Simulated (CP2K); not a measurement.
System: BN, space group R3m (No. 160).

The given structure:
```yaml
crystal:
  lattice:
    - [3.66930, 0.00000, 0.00000]
    - [2.81611, 2.35229, 0.00000]
    - [2.81611, 1.02142, 2.11896]
  atoms:
    - { symbol: N, position: [0.66724, 0.66724, 0.66724] }
    - { symbol: B, position: [0.00033, 0.00033, 0.00033] }
```

Method: DFT in Gaussian orbitals with a plane-wave density, no spin polarisation; energies at scaled volumes of the given cell, shape and fractions fixed, counted from the fit's minimum, third-order Birch-Murnaghan fit (CP2K 2026.2). Level: PBEsol.

k mesh 12×12×12; occupations Fermi–Dirac; smearing width 0.05 eV; potentials GTH PBE with UZH TZVP basis; density cutoff 6123 eV; program settings ngrids 5, basis sets N TZVP-MOLOPT-PBE-GTH-q5, basis sets B TZVP-MOLOPT-PBE-GTH-q3, cutoff ry 450 Ry, rel cutoff ry 60 Ry.

Describe the result: the energy against volume. The volume takes the values 8.5960, 8.7789, 8.9618, 9.1447, 9.3276, 9.5104, 9.6933 Å³/atom.

A third-order Birch–Murnaghan fit gives V0 = 9.25 Å³/atom, B0 = 233 GPa and B′ = 3.4. The energy is 37.46 meV/atom at volume 8.5960 Å³/atom and 14.46 meV/atom at 9.6933 Å³/atom; the lowest computed point is at volume 9.3276 Å³/atom (0.47 meV/atom), in a single well.

| volume (Å³/atom) | energy (meV/atom) |
| --- | --- |
| 8.5960 | 37.46 |
| 8.7789 | 18.86 |
| 8.9618 | 6.83 |
| 9.1447 | 0.88 |
| 9.3276 | 0.47 |
| 9.5104 | 5.15 |
| 9.6933 | 14.46 |

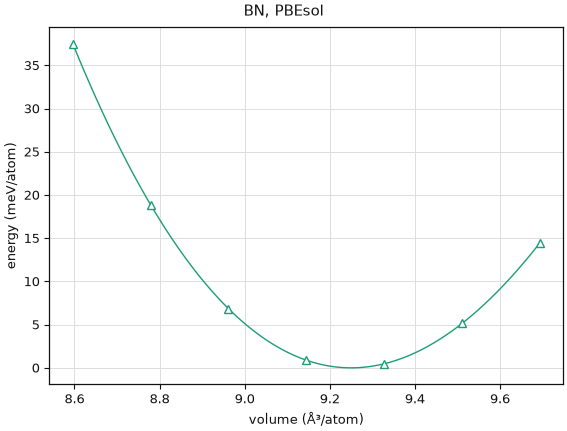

Limits of the calculation: shape and atomic fractions are frozen while scaling, which makes layered, chain and framework solids too stiff.

Cost: the PBEsol equation of state behind this (2 atoms in its input) needed 5.6 min of wall time on one thread of Arm Neoverse V2. The host was shared with other jobs, which can slow a run.
